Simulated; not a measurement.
# Single-point calculation, with input and output: C9H21AlO

C9H21AlO (Al(OCMe2)Et3), multiplicity 3, computed with UKS r2SCAN-D4/def2-TZVP.

The geometry comes from this level: PBE-D4/def2-SVP.

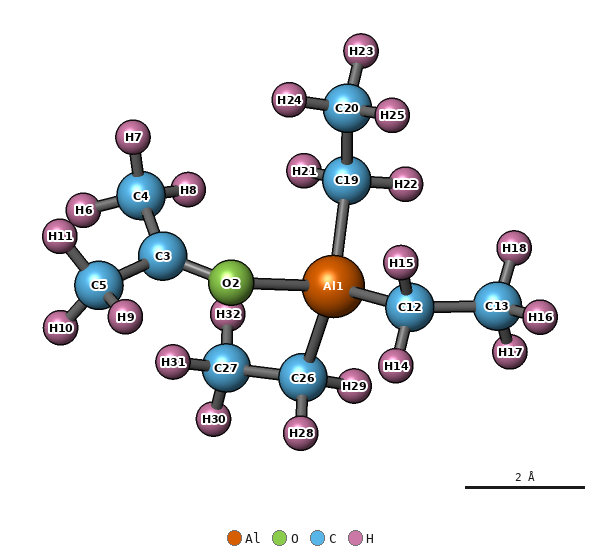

**Figure 1.** The structure (ball-and-stick view, seen at a tilt; atoms are numbered from 1 in the order of the input). Sticks mark near contacts.

### Input file
```yaml
crystal:
  periodic: [false, false, false]
  atoms:
    - {symbol: Al, position_ang: [0.059117, 0.107128, -0.886939]}
    - {symbol: O, position_ang: [0.837934, -0.721498, 0.750128]}
    - {symbol: C, position_ang: [0.530613, -0.956064, 1.931489]}
    - {symbol: C, position_ang: [-0.648131, -0.313519, 2.600833]}
    - {symbol: C, position_ang: [1.371071, -1.915815, 2.724231]}
    - {symbol: H, position_ang: [-1.204532, -1.051440, 3.212639]}
    - {symbol: H, position_ang: [-0.271028, 0.460690, 3.304769]}
    - {symbol: H, position_ang: [-1.314280, 0.170650, 1.865732]}
    - {symbol: H, position_ang: [2.332573, -2.104018, 2.214233]}
    - {symbol: H, position_ang: [0.819364, -2.877626, 2.807194]}
    - {symbol: H, position_ang: [1.534821, -1.554800, 3.759025]}
    - {symbol: C, position_ang: [1.715297, 0.531964, -1.915410]}
    - {symbol: C, position_ang: [1.449800, 1.317646, -3.212010]}
    - {symbol: H, position_ang: [2.258390, -0.412107, -2.149792]}
    - {symbol: H, position_ang: [2.412022, 1.112635, -1.267058]}
    - {symbol: H, position_ang: [2.375742, 1.563394, -3.779180]}
    - {symbol: H, position_ang: [0.793247, 0.754450, -3.910881]}
    - {symbol: H, position_ang: [0.936810, 2.283660, -3.011282]}
    - {symbol: C, position_ang: [-0.983468, 1.715890, -0.291838]}
    - {symbol: C, position_ang: [-0.182517, 2.776942, 0.480625]}
    - {symbol: H, position_ang: [-1.912461, 1.448854, 0.264768]}
    - {symbol: H, position_ang: [-1.367078, 2.170593, -1.236538]}
    - {symbol: H, position_ang: [-0.761779, 3.700265, 0.706990]}
    - {symbol: H, position_ang: [0.190349, 2.394124, 1.456986]}
    - {symbol: H, position_ang: [0.718943, 3.096273, -0.085259]}
    - {symbol: C, position_ang: [-1.016483, -1.496485, -1.443948]}
    - {symbol: C, position_ang: [-1.990654, -2.064869, -0.404955]}
    - {symbol: H, position_ang: [-0.326799, -2.293759, -1.802071]}
    - {symbol: H, position_ang: [-1.583999, -1.179696, -2.350632]}
    - {symbol: H, position_ang: [-2.588896, -2.926306, -0.778709]}
    - {symbol: H, position_ang: [-1.463961, -2.436238, 0.504085]}
    - {symbol: H, position_ang: [-2.720014, -1.300926, -0.057223]}
basis:
  gaussian: {orbitals: def2-TZVP, initial_orbitals: start.molden}
magnetization: {spin_polarized: true, initial_magnetization: 2}
hamiltonian: {xc: r2scan, dispersion: d4}
scf: {omitted_lower_state_checks: [starts]}
output: {orbitals: {seedname: orbitals}}
```

Machine: 4 threads of Arm Neoverse V2, 23 GiB of memory available, shared host.

Run as:
```bash
dft run in.yaml --threads 4 --pin off --events-out ev --progress --plain --max-ram 6963MiB
```

### The program's output
```
Functional definition: r2SCAN
  name "r2SCAN"
  cite "Furness, Kaplan, Ning, Perdew & Sun, J. Phys. Chem. Lett. 11, 8208 (2020) doi:10.1021/acs.jpclett.0c02405"
  cite "Furness, Kaplan, Ning, Perdew & Sun, J. Phys. Chem. Lett. 11, 9248 (2020) doi:10.1021/acs.jpclett.0c03077"
  parent r2scan
  parameter k0 = 0.174
  parameter k1 = 0.065
  parameter a1 = 4.9479
  exchange = r2scan_x(k0 = k0, k1 = k1, a1 = a1)
  correlation = r2scan_c
these checks for a lower state are left out or cut short: starts
2954 factors; their error is unknown
mean field evaluation 1: about -18314.2961 eV, gradient 5.5e0 eV
mean field evaluation 2: about -18314.3859 eV, gradient 1.0e-1 eV
mean field evaluation 4: about -18314.3063 eV, gradient 2.0e-3 eV
mean field evaluation 8: about -18314.3062 eV, gradient 1.3e-5 eV
mean field -18314.30624848 eV, -673.0383407491 hartree, gradient 1.3e-5 eV, S^2 2.010367; 0 other end points of the search recorded, 0 dependent functions left out
reference -18314.30627235 eV, -673.0383416263 hartree; 49, 47 occupied and 424, 426 virtual orbitals, 2954 factors
Total energy: -18314.54945427 eV, -673.0472783970 hartree
Checks for a lower state left out: starts
```

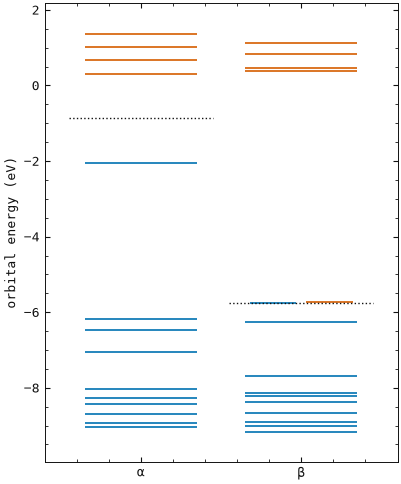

**Figure 2.** Orbital energies near the frontier for α and β spins; the dotted line parts filled from empty levels, and levels within 0.02 eV of each other stand side by side. α: highest filled −2.06 eV, lowest empty 0.31 eV, 2.37 eV apart; β: highest filled −5.75 eV, lowest empty −5.74 eV, 0.01 eV apart.

### Key numbers

- outcome: converged
- total energy: −18314.5495 eV
- mean-field energy: −18314.3063 eV
- dispersion energy: −0.2432 eV
- ⟨S²⟩: 2.010
- SCF solution under orbital rotations: stable
- HOMO (either spin): −2.06 eV
- LUMO (either spin): −5.74 eV
- wall time: 53 s (CPU time 3.4 min)
- peak memory: 1.5 GiB
